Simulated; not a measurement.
# Br on the Cl site in Cd₂P₃Cl: how the atoms around it move

Br on the Cl site in Cd₂P₃Cl, a crystal with space group C2/c: neutral, in a supercell of 24 atoms. The atoms were relaxed with PBEsol.

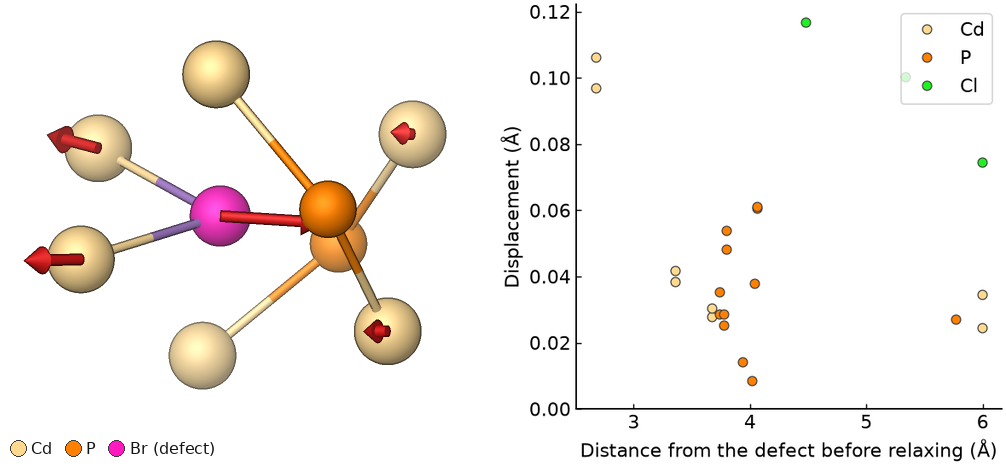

Left: the surroundings of the defect before relaxing, with arrows 10 times as long as the displacements. Right: how far each other atom moves.

The nearest neighbours of the Br atom are two Cd. Their distance from it grows from 2.67 to 2.88 Å on average. Br itself leaves the site's centre by 0.15 Å. The largest displacement of another atom is 0.12 Å; beyond 3.8 Å, half the shortest distance between a defect and its periodic image, no atom moves by more than 0.12 Å.

Cost of the run (relaxation of atoms, PBEsol, Cd8P12BrCl3, 24 atoms, k-mesh 1×1×1, cutoff 420 eV): 7.9 s of wall time on 8 threads of Arm Neoverse V2, shared host.
